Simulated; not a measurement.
**Geometry relaxation of Ta6HO (part 1 of 3)**

The run: geometry relaxation of Ta6HO (slab, 8 atoms in the cell). Method and program: DFT PBEsol, scalar-relativistic, plane waves, PAW, no spin polarisation.

The structure derives from an entry of the Crystallography Open Database. The input holds or restrains some coordinates. Forces given for the steps count only the free coordinates. It belongs to a series of runs on one base structure; here: OH put at a bridge Ta-Ta site. Figures and captions count atoms from 1; the log counts them from 0 in places.

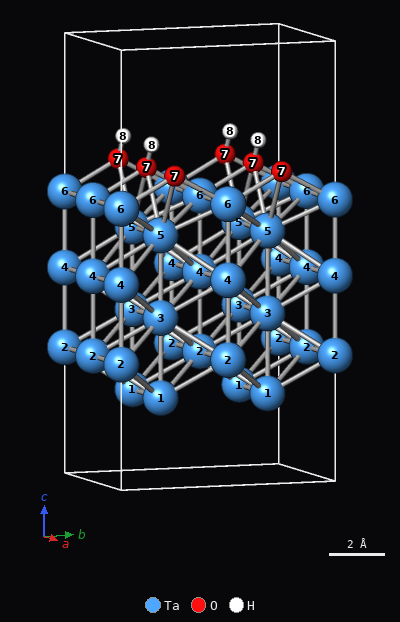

Fig. 1: The starting structure (ball-and-stick view of the 2 × 2 repeat of the cell, with the vacuum cut short, seen slightly off an axis; atoms are numbered from 1 in the order of the input). An atom can appear more than once, as a periodic image.

### Input
```yaml
crystal:
  lattice:
    - [2.9525883348, 0.0, 0.0]
    - [0.0, 4.1755904672, 0.0]
    - [0.0, 0.0, 27.2614708371]
  atoms:
    - { symbol: Ta, position: [0.5, 0.5, 0.3117953559] }
    - { symbol: Ta, position: [0.0, 0.0, 0.3659484929] }
    - { symbol: Ta, position: [0.5, 0.5, 0.42010163] }
    - { symbol: Ta, position: [0.0, 0.0, 0.4736826834] }
    - { symbol: Ta, position: [0.5, 0.5, 0.531672385] }
    - { symbol: Ta, position: [0.0, 0.0, 0.5764305494] }
    - { symbol: O, position: [0.0, 0.5, 0.6175141728] }
    - { symbol: H, position: [0.1345430369, 0.5112132081, 0.6497941626] }
basis:
  ecutwfc: 420
kpoints:
  mp_grid: { grid: [10, 7, 1] }
hamiltonian:
  xc: pbesol
scf:
  occupations: { method: gaussian, width: 0.1 }
output:
  forces: true
  eigenvalues: true
  write_density: true
  write_potential: true
  elf: true
  volumetric_format: npy
relax:
  adjacent_minimum: "off"
  f_tol: 0.03
  max_steps: 70
  constraints: [{ sites: [0, 1, 2] }]
efield:
  axis: 3
  dipole_correction: true
  ramp_width: 0.04
```

Hardware: 2 threads of Intel Xeon (Granite Rapids), 32 GiB of memory available, shared host.

Launched with:
```bash
dft run input.yaml --threads 2 --pin off --max-ram 5120MiB --backend cpu --events-out ev --progress --plain --runs-dir out
```

### The program's output
```
Engine: dft, x86_64-unknown-linux-gnu
Pseudopotentials: kind: paw
Pseudopotential: Ta, paw, valence charge 13, recommended cutoff 420 eV (normal), Ta.paw
Pseudopotential: O, paw, valence charge 6, recommended cutoff 420 eV (normal), O.paw
Pseudopotential: H, paw, valence charge 1, recommended cutoff 420 eV (normal), H.paw
Functional definition: PBEsol
  exchange = pbesol_x
  correlation = pbesol_c
Crystal: 8 atoms, lattice volume = 336.101 Å³
Basis set: ecut = 420 eV, 6535 PW (Γ), exchange–correlation on 40×60×384 points (8 copies of the dense FFT grid, shifted against one another)
Bands: 51, of which v1, the nominal top of the filled ones, is band 43 counted from 1 (42 counted from 0)
Symmetry: 1 space group operations
Space group: P1 (ITA 1), of the structure as read, at distance tolerance 7.0e-5 Å
k-points: 36 of 70 (time reversal used)
Non-local potential: Ta, projectors of the file, l = 0: 3, l = 1: 2, l = 2: 2, l = 3: 1
Non-local potential: O, projectors of the file, l = 0: 2, l = 1: 2, l = 2: 1
Non-local potential: H, projectors of the file, l = 0: 2, l = 1: 1
PAW form: soft (Blöchl's): semilocal exchange-correlation on the pseudo side does not see the compensation charge
PAW frozen core: Ta, regenerated for the run's functional, and the local potential with it (the file was generated under x = pbe(κ = 0.804, μ = 0.2195149727645171), c = pbe(β = 0.06672455060314922))
PAW frozen core: O, regenerated for the run's functional, and the local potential with it (the file was generated under x = pbe(κ = 0.804, μ = 0.2195149727645171), c = pbe(β = 0.06672455060314922))
PAW one-centre angular grid: Ta, 590 points (default); XC on 64 Gauss nodes
PAW one-centre angular grid: O, 110 points (default); XC on 64 Gauss nodes
PAW one-centre angular grid: H, 110 points (default); XC on 64 Gauss nodes
Initial density: superposition of atomic densities (neutral atoms: chi_scale 0, normalization atom), corrected by the library's trained network
Initial wavefunctions: pseudopotential atomic-orbital guess
Functional: x = pbesol(κ = 0.804, μ = 0.12345679012345678), c = pbesol(β = 0.046)
SCF iter   1: F=—  HF=-59409.885158 eV  |F-HF|=—  |Δ(HF+E_count)|=         —  Δρ=6.83e-3  dr2=5.85e-1  ethr=1.77e-3  p=0.089 e·Å  D=4.79e-2 V/Å  ΔV_dip=-1.31 eV  dr2_dipole=1.17e-1  V_vac-E_F(+/−)=2.85/4.16 eV  ⟨swp⟩=8.7  Hψ=8157  notcnv=0
efield: sawtooth ramp at fractional position 0.9608 (placed from the atoms, in the widest stretch of the axis that holds none; the zero of the levels goes with the place), width 0.0400; the density the first Hamiltonian is built on has a dipole p = 0.089 e·Å; the dipole correction subtracts the counter field D = 4.79e-2 V/Å, which shifts the + side's vacuum level by -1.31 eV against the − side's; the planar-averaged density in the ramp window peaks in size at 3.3e-5 e/Å³
preconditioner: auto → LDOS  [metal: Δε(μ)=0.024 eV  Ē_g=3.986 eV  σ=0.100 eV  W_gap=0.13  n_scr=50 (ndim 8)  ℏωp=12.0 eV  f_vac=0.571  D(μ)=9.65/eV (n_scr^D=62)  β→1.0]
SCF iter   2: F=—  HF=-59409.847271 eV  |F-HF|=—  |Δ(HF+E_count)|=   3.79e-2  Δρ=2.86e-3  dr2=5.50e-2  ethr=6.88e-4  p=0.093 e·Å  D=5.00e-2 V/Å  ΔV_dip=-1.36 eV  dr2_dipole=4.37e-4  V_vac-E_F(+/−)=2.55/3.91 eV  ⟨swp⟩=2.1  Hψ=2575  notcnv=0  defer=44
SCF iter   3: F=—  HF=-59409.845070 eV  |F-HF|=—  |Δ(HF+E_count)|=   2.20e-3  Δρ=1.50e-3  dr2=1.28e-2  ethr=6.47e-5  p=0.101 e·Å  D=5.45e-2 V/Å  ΔV_dip=-1.49 eV  dr2_dipole=2.42e-4  V_vac-E_F(+/−)=2.43/3.91 eV  ⟨swp⟩=2.6  Hψ=3358  notcnv=0  defer=44
SCF iter   4: F=—  HF=-59409.843745 eV  |F-HF|=—  |Δ(HF+E_count)|=   1.33e-3  Δρ=7.25e-4  dr2=4.75e-3  ethr=1.51e-5  p=0.103 e·Å  D=5.53e-2 V/Å  ΔV_dip=-1.51 eV  dr2_dipole=2.06e-4  V_vac-E_F(+/−)=2.38/3.89 eV  ⟨swp⟩=2.1  Hψ=2297  notcnv=0  defer=32
SCF iter   5: F=—  HF=-59409.843500 eV  |F-HF|=—  |Δ(HF+E_count)|=   2.45e-4  Δρ=2.35e-4  dr2=4.28e-4  ethr=5.59e-6  p=0.105 e·Å  D=5.65e-2 V/Å  ΔV_dip=-1.54 eV  dr2_dipole=5.22e-6  V_vac-E_F(+/−)=2.33/3.87 eV  ⟨swp⟩=2.0  Hψ=2331  notcnv=0  defer=30
SCF iter   6: F=—  HF=-59409.843474 eV  |F-HF|=—  |Δ(HF+E_count)|=   2.57e-5  Δρ=7.67e-5  dr2=5.65e-5  ethr=5.04e-7  p=0.106 e·Å  D=5.70e-2 V/Å  ΔV_dip=-1.55 eV  dr2_dipole=2.79e-6  V_vac-E_F(+/−)=2.31/3.86 eV  ⟨swp⟩=2.2  Hψ=2473  notcnv=0  defer=30
SCF iter   7: F=-59409.843471 eV  HF=-59409.843477 eV  |F-HF|=5.81e-6  |Δ(HF+E_count)|=   2.36e-6  Δρ=2.53e-5  dr2=7.85e-6  ethr=2.65e-8  p=0.106 e·Å  D=5.71e-2 V/Å  ΔV_dip=-1.56 eV  dr2_dipole=1.16e-6  V_vac-E_F(+/−)=2.31/3.87 eV  ⟨swp⟩=24.6  Hψ=20763  notcnv=0
SCF 1 converged in 7 iterations: F = -59409.843471 eV  dr2 = 7.85e-6
  Residual-converged pass: ⟨swp⟩=1.0  Hψ=1981  notcnv=0  max |occ|·‖R‖ = 7.0e-9 eV (tolerance 1.0e-8 eV)  dr2=7.85e-6  dr2_onsite=2.97e-8  max |Δocc| = 3.2e-10
  greatest PAW one-centre occupation: 1.000 electrons in one spin orbital (limit 2), on the Ta atom at site 3 (counted from 0), in its partial waves of l = 0
relax step   1: F+E_penalty+E_count = -59409.84347104 eV  Δ(F+E_penalty+E_count) = +0.000e0 eV  max|allowed force component| = 1.214e0 eV/Å  Δτ_max = 0.0000 Å  (7 SCF iters, dr2 threshold 2.25e-5 eV, accepted)
Initial density: handed on by an earlier stage of this run
Initial wavefunctions: those handed on with the density
SCF iter   1: F=—  HF=-59410.168392 eV  |F-HF|=—  |Δ(HF+E_count)|=         —  Δρ=1.12e-2  dr2=5.23e0  ethr=3.10e-3  p=0.106 e·Å  D=5.71e-2 V/Å  ΔV_dip=-1.56 eV  dr2_dipole=1.83e0  V_vac-E_F(+/−)=2.21/3.77 eV  ⟨swp⟩=6.0  Hψ=4559  notcnv=0  defer=42
efield: sawtooth ramp at fractional position 0.9608 (handed on by an earlier solve), width 0.0400; the density the first Hamiltonian is built on has a dipole p = 0.106 e·Å; the dipole correction subtracts the counter field D = 5.71e-2 V/Å, which shifts the + side's vacuum level by -1.56 eV against the − side's; the planar-averaged density in the ramp window peaks in size at 4.1e-6 e/Å³
preconditioner: auto → LDOS  [metal: Δε(μ)=0.014 eV  Ē_g=4.002 eV  σ=0.100 eV  W_gap=0.08  n_scr=50 (ndim 8)  ℏωp=12.0 eV  f_vac=0.571  D(μ)=9.66/eV (n_scr^D=62)  β→1.0]
SCF iter   2: F=—  HF=-59410.070278 eV  |F-HF|=—  |Δ(HF+E_count)|=   9.81e-2  Δρ=5.00e-3  dr2=1.66e-1  ethr=3.10e-3  p=0.113 e·Å  D=6.08e-2 V/Å  ΔV_dip=-1.66 eV  dr2_dipole=3.10e-3  V_vac-E_F(+/−)=2.28/3.94 eV  ⟨swp⟩=2.5  Hψ=2443  notcnv=0  defer=52
SCF iter   3: F=—  HF=-59410.043283 eV  |F-HF|=—  |Δ(HF+E_count)|=   2.70e-2  Δρ=2.20e-3  dr2=3.96e-2  ethr=1.96e-4  p=0.111 e·Å  D=5.98e-2 V/Å  ΔV_dip=-1.63 eV  dr2_dipole=6.69e-4  V_vac-E_F(+/−)=2.28/3.91 eV  ⟨swp⟩=2.9  Hψ=3478  notcnv=0  defer=55
SCF iter   4: F=—  HF=-59410.034330 eV  |F-HF|=—  |Δ(HF+E_count)|=   8.95e-3  Δρ=3.76e-4  dr2=1.35e-3  ethr=4.66e-5  p=0.110 e·Å  D=5.90e-2 V/Å  ΔV_dip=-1.61 eV  dr2_dipole=4.96e-4  V_vac-E_F(+/−)=2.30/3.91 eV  ⟨swp⟩=2.1  Hψ=3151  notcnv=0  defer=52
SCF iter   5: F=—  HF=-59410.034407 eV  |F-HF|=—  |Δ(HF+E_count)|=   7.69e-5  Δρ=1.66e-4  dr2=3.67e-4  ethr=1.59e-6  p=0.107 e·Å  D=5.78e-2 V/Å  ΔV_dip=-1.58 eV  dr2_dipole=2.87e-7  V_vac-E_F(+/−)=2.32/3.90 eV  ⟨swp⟩=2.2  Hψ=2464  notcnv=0  defer=52
SCF iter   6: F=-59410.034346 eV  HF=-59410.034384 eV  |F-HF|=3.78e-5  |Δ(HF+E_count)|=   2.36e-5  Δρ=5.51e-5  dr2=6.07e-5  ethr=1.08e-7  p=0.106 e·Å  D=5.73e-2 V/Å  ΔV_dip=-1.56 eV  dr2_dipole=2.39e-6  V_vac-E_F(+/−)=2.34/3.90 eV  ⟨swp⟩=24.3  Hψ=20898  notcnv=0
SCF 2 converged in 6 iterations: F = -59410.034346 eV  dr2 = 6.07e-5
  greatest PAW one-centre occupation: 1.000 electrons in one spin orbital (limit 2), on the Ta atom at site 4 (counted from 0), in its partial waves of l = 0
relax step   2: F+E_penalty+E_count = -59410.03434593 eV  Δ(F+E_penalty+E_count) = -1.909e-1 eV  max|allowed force component| = 1.013e0 eV/Å  Δτ_max = 0.1949 Å  (6 SCF iters, dr2 threshold 9.21e-5 eV, accepted)
[... from here on the SCF iterations and repeated set-up lines of each step are left out, up to the last step ...]
SCF 3 converged in 6 iterations: F = -59410.265994 eV  dr2 = 3.16e-5
relax step   3: F+E_penalty+E_count = -59410.26599427 eV  Δ(F+E_penalty+E_count) = -2.316e-1 eV  max|allowed force component| = 9.229e-1 eV/Å  Δτ_max = 0.1949 Å  (6 SCF iters, dr2 threshold 6.41e-5 eV, accepted)
SCF 4 converged in 6 iterations: F = -59410.527704 eV  dr2 = 3.63e-5
relax step   4: F+E_penalty+E_count = -59410.52770393 eV  Δ(F+E_penalty+E_count) = -2.617e-1 eV  max|allowed force component| = 1.019e0 eV/Å  Δτ_max = 0.1949 Å  (6 SCF iters, dr2 threshold 1.00e-4 eV, accepted)
SCF 5 converged in 6 iterations: F = -59410.692049 eV  dr2 = 3.41e-5
relax step   5: F+E_penalty+E_count = -59410.69204880 eV  Δ(F+E_penalty+E_count) = -1.643e-1 eV  max|allowed force component| = 7.709e-1 eV/Å  Δτ_max = 0.1953 Å  (6 SCF iters, dr2 threshold 1.00e-4 eV, accepted)
SCF 6 converged in 6 iterations: F = -59410.805805 eV  dr2 = 7.29e-6
relax step   6: F+E_penalty+E_count = -59410.80580510 eV  Δ(F+E_penalty+E_count) = -1.138e-1 eV  max|allowed force component| = 3.955e-1 eV/Å  Δτ_max = 0.1856 Å  (6 SCF iters, dr2 threshold 1.00e-4 eV, accepted)
SCF 7 converged in 6 iterations: F = -59410.894054 eV  dr2 = 1.70e-5
relax step   7: F+E_penalty+E_count = -59410.89405368 eV  Δ(F+E_penalty+E_count) = -8.825e-2 eV  max|allowed force component| = 3.964e-1 eV/Å  Δτ_max = 0.1959 Å  (6 SCF iters, dr2 threshold 4.12e-5 eV, accepted)
SCF 8 converged in 6 iterations: F = -59410.948889 eV  dr2 = 9.46e-6
relax step   8: F+E_penalty+E_count = -59410.94888880 eV  Δ(F+E_penalty+E_count) = -5.484e-2 eV  max|allowed force component| = 4.288e-1 eV/Å  Δτ_max = 0.1948 Å  (6 SCF iters, dr2 threshold 4.14e-5 eV, accepted)
SCF 9 converged in 6 iterations: F = -59410.953334 eV  dr2 = 2.15e-5
relax step   9: F+E_penalty+E_count = -59410.95333405 eV  Δ(F+E_penalty+E_count) = -4.445e-3 eV  max|allowed force component| = 9.339e-1 eV/Å  Δτ_max = 0.1947 Å  (6 SCF iters, dr2 threshold 1.00e-4 eV, accepted)
SCF 10 converged in 4 iterations: F = -59410.973050 eV  dr2 = 7.73e-5
relax step  10: F+E_penalty+E_count = -59410.97305032 eV  Δ(F+E_penalty+E_count) = -1.972e-2 eV  max|allowed force component| = 2.578e-1 eV/Å  Δτ_max = 0.0615 Å  (4 SCF iters, dr2 threshold 1.00e-4 eV, accepted)
SCF 11 converged in 6 iterations: F = -59410.981595 eV  dr2 = 2.79e-6
relax step  11: F+E_penalty+E_count = -59410.98159518 eV  Δ(F+E_penalty+E_count) = -8.545e-3 eV  max|allowed force component| = 1.641e-1 eV/Å  Δτ_max = 0.1128 Å  (6 SCF iters, dr2 threshold 5.06e-6 eV, accepted)
SCF 12 converged in 7 iterations: F = -59410.987860 eV  dr2 = 1.65e-6
relax step  12: F+E_penalty+E_count = -59410.98786016 eV  Δ(F+E_penalty+E_count) = -6.265e-3 eV  max|allowed force component| = 1.470e-1 eV/Å  Δτ_max = 0.0975 Å  (7 SCF iters, dr2 threshold 2.05e-6 eV, accepted)
SCF 13 converged in 6 iterations: F = -59410.994775 eV  dr2 = 7.50e-6
relax step  13: F+E_penalty+E_count = -59410.99477468 eV  Δ(F+E_penalty+E_count) = -6.915e-3 eV  max|allowed force component| = 7.891e-2 eV/Å  Δτ_max = 0.1122 Å  (6 SCF iters, dr2 threshold 8.75e-6 eV, accepted)
SCF 14 converged in 8 iterations: F = -59411.009923 eV  dr2 = 1.67e-7
relax step  14: F+E_penalty+E_count = -59411.00992339 eV  Δ(F+E_penalty+E_count) = -1.515e-2 eV  max|allowed force component| = 1.325e-1 eV/Å  Δτ_max = 0.1950 Å  (8 SCF iters, dr2 threshold 1.79e-6 eV, accepted)
SCF 15 converged in 7 iterations: F = -59411.037256 eV  dr2 = 2.55e-6
relax step  15: F+E_penalty+E_count = -59411.03725634 eV  Δ(F+E_penalty+E_count) = -2.733e-2 eV  max|allowed force component| = 2.703e-1 eV/Å  Δτ_max = 0.1964 Å  (7 SCF iters, dr2 threshold 5.06e-6 eV, accepted)
SCF 16 converged in 6 iterations: F = -59411.090984 eV  dr2 = 1.84e-5
relax step  16: F+E_penalty+E_count = -59411.09098390 eV  Δ(F+E_penalty+E_count) = -5.373e-2 eV  max|allowed force component| = 3.480e-1 eV/Å  Δτ_max = 0.1913 Å  (6 SCF iters, dr2 threshold 7.31e-5 eV, accepted)
SCF 17 converged in 6 iterations: F = -59411.148946 eV  dr2 = 1.28e-5
relax step  17: F+E_penalty+E_count = -59411.14894576 eV  Δ(F+E_penalty+E_count) = -5.796e-2 eV  max|allowed force component| = 4.149e-1 eV/Å  Δτ_max = 0.1947 Å  (6 SCF iters, dr2 threshold 1.00e-4 eV, accepted)
SCF 18 converged in 5 iterations: F = -59411.160824 eV  dr2 = 2.15e-5
relax step  18: F+E_penalty+E_count = -59411.16082411 eV  Δ(F+E_penalty+E_count) = -1.188e-2 eV  max|allowed force component| = 4.946e-1 eV/Å  Δτ_max = 0.2000 Å  (5 SCF iters, dr2 threshold 1.00e-4 eV, accepted)
SCF 19 converged in 5 iterations: F = -59411.192017 eV  dr2 = 2.17e-5
relax step  19: F+E_penalty+E_count = -59411.19201723 eV  Δ(F+E_penalty+E_count) = -3.119e-2 eV  max|allowed force component| = 2.410e-1 eV/Å  Δτ_max = 0.2000 Å  (5 SCF iters, dr2 threshold 1.00e-4 eV, accepted)
SCF 20 converged in 6 iterations: F = -59411.197884 eV  dr2 = 5.39e-7
relax step  20: F+E_penalty+E_count = -59411.19788362 eV  Δ(F+E_penalty+E_count) = -5.866e-3 eV  max|allowed force component| = 2.094e-1 eV/Å  Δτ_max = 0.2000 Å  (6 SCF iters, dr2 threshold 1.38e-5 eV, accepted)
SCF 21 converged in 5 iterations: F = -59411.204807 eV  dr2 = 3.81e-6
relax step  21: F+E_penalty+E_count = -59411.20480659 eV  Δ(F+E_penalty+E_count) = -6.923e-3 eV  max|allowed force component| = 4.024e-1 eV/Å  Δτ_max = 0.2000 Å  (5 SCF iters, dr2 threshold 1.04e-5 eV, accepted)
SCF 22 converged in 5 iterations: F = -59411.219448 eV  dr2 = 6.00e-6
relax step  22: F+E_penalty+E_count = -59411.21944847 eV  Δ(F+E_penalty+E_count) = -1.464e-2 eV  max|allowed force component| = 5.432e-1 eV/Å  Δτ_max = 0.1919 Å  (5 SCF iters, dr2 threshold 1.00e-4 eV, accepted)
SCF 23 converged in 5 iterations: F = -59411.247417 eV  dr2 = 5.26e-5
relax step  23: F+E_penalty+E_count = -59411.24741716 eV  Δ(F+E_penalty+E_count) = -2.797e-2 eV  max|allowed force component| = 6.374e-1 eV/Å  Δτ_max = 0.2000 Å  (5 SCF iters, dr2 threshold 1.00e-4 eV, accepted)
SCF 24 converged in 5 iterations: F = -59411.285860 eV  dr2 = 6.21e-5
relax step  24: F+E_penalty+E_count = -59411.28585956 eV  Δ(F+E_penalty+E_count) = -3.844e-2 eV  max|allowed force component| = 5.457e-1 eV/Å  Δτ_max = 0.2000 Å  (5 SCF iters, dr2 threshold 1.00e-4 eV, accepted)
SCF 25 converged in 5 iterations: F = -59411.310813 eV  dr2 = 3.05e-5
relax step  25: F+E_penalty+E_count = -59411.31081307 eV  Δ(F+E_penalty+E_count) = -2.495e-2 eV  max|allowed force component| = 6.756e-1 eV/Å  Δτ_max = 0.1935 Å  (5 SCF iters, dr2 threshold 1.00e-4 eV, accepted)
SCF 26 converged in 5 iterations: F = -59411.317015 eV  dr2 = 5.44e-5
relax step  26: F+E_penalty+E_count = -59411.31701524 eV  Δ(F+E_penalty+E_count) = -6.202e-3 eV  max|allowed force component| = 9.863e-1 eV/Å  Δτ_max = 0.1905 Å  (5 SCF iters, dr2 threshold 1.00e-4 eV, accepted)
SCF 27 converged in 5 iterations: F = -59411.339006 eV  dr2 = 5.02e-5
relax step  27: F+E_penalty+E_count = -59411.33900557 eV  Δ(F+E_penalty+E_count) = -2.199e-2 eV  max|allowed force component| = 2.239e-1 eV/Å  Δτ_max = 0.0962 Å  (5 SCF iters, dr2 threshold 1.00e-4 eV, accepted)
SCF 28 converged in 7 iterations: F = -59411.346583 eV  dr2 = 5.77e-8
relax step  28: F+E_penalty+E_count = -59411.34658269 eV  Δ(F+E_penalty+E_count) = -7.577e-3 eV  max|allowed force component| = 4.133e-2 eV/Å  Δτ_max = 0.0519 Å  (7 SCF iters, dr2 threshold 3.13e-6 eV, accepted)
SCF 29 converged in 6 iterations: F = -59411.346822 eV  dr2 = 1.80e-8
relax step  29: F+E_penalty+E_count = -59411.34682152 eV  Δ(F+E_penalty+E_count) = -2.388e-4 eV  max|allowed force component| = 3.201e-2 eV/Å  Δτ_max = 0.0134 Å  (6 SCF iters, accepted)
```

Time and hardware: the PBEsol relaxation behind this (8 atoms in its input) took 11 min of wall time on 2 threads of Intel Xeon 6975P-C (Granite Rapids). The machine was shared, and the program was a development build.
